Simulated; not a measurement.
# Vibrational spectrum of crystalline TaC

TaC (space group Fm3̄m, No. 225); a = 4.440 Å. The phonons were computed with PBEsol by density-functional perturbation theory on 4 × 4 × 4 wavevectors (a plane-wave cutoff of 420 eV and 16 × 16 × 16 k-points), at the computed lattice constants. Acoustic and optical branches have colours of their own. The density of states is smoothed a little.

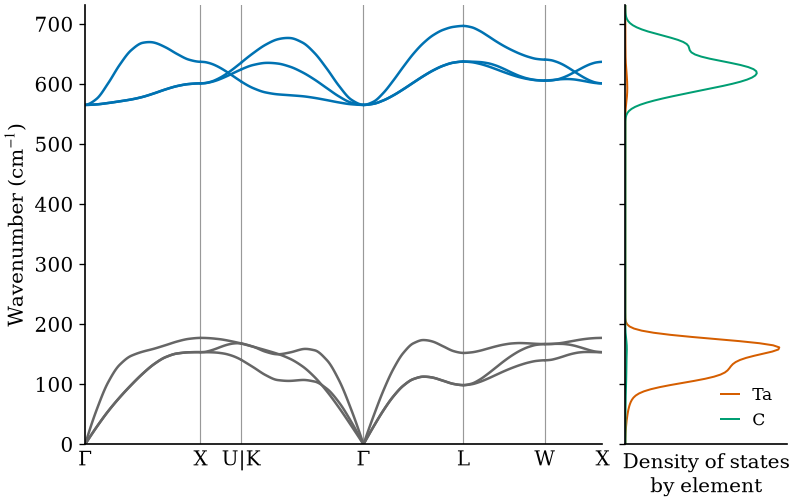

## Read from the plot

1. How many atoms does the primitive cell hold, judging by the number of branches?
2. What is the highest frequency on the path, in cm⁻¹ and in THz?
3. What is the widest gap in the spectrum on these lines?
4. Which of the acoustic branches coincide along a line from Γ?

## Answers

1. Two: there are 6 branches, three for each atom.
2. 697 cm⁻¹, which is 20.90 THz.
3. It runs from 177 to 565 cm⁻¹, with three branches below it.
4. Along Γ–X, for example, the two lowest branches coincide: they are the transverse acoustic pair, which reaches 154 cm⁻¹ at X.

Under the gap Ta carries nearly 100 % of the kinetic energy, over it C carries nearly 100 %.

The run (DFPT phonons, PBEsol, TaC, 2 atoms, k-mesh 16×16×16, cutoff 420 eV, q-mesh 4×4×4) took 3.9 min on 4 threads of Arm Neoverse V1, shared host.
